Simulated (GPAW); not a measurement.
# The band structure of TiNCl

TiNCl (space group Pmmn, No. 59), with a = 3.258 Å, b = 3.937 Å and c = 7.803 Å. The plot shows bands taken from an LDA calculation by GPAW (a plane-wave cutoff of 600 eV). Dots are the computed points. Zero is the top of the valence band.

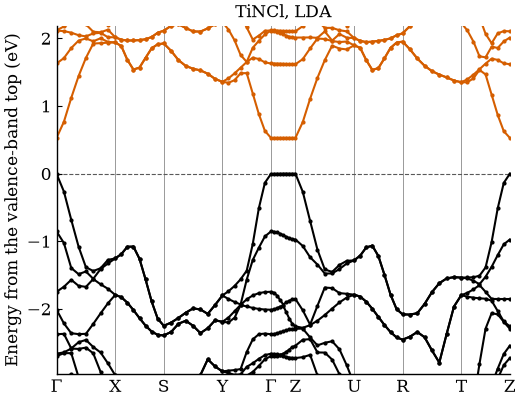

**Where on the path is the highest filled state?** Between Z and Γ (about 37 % of the way from Z).

**Where is the bottom of the conduction band?** At Γ and Z.

**Is the gap on this path direct, and how large is it?** It is indirect, but only by 1 meV: 0.53 eV.

Gaps from LDA tend to fall short of measured ones, often by a third or more.

Wall times in the study that this comes from, which may hold more runs than are used here (GPAW, LDA, TiNCl, 6 atoms, cutoff 600 eV), all on 8 MPI ranks of Arm Neoverse V1, shared host:

| run | k-mesh | wall time |
| --- | --- | --- |
| SCF | 8×6×4 | 24 s |
| bands | – | 25 s |

Each time is that of one step. Some steps read the files of earlier runs, which need not all be listed here.
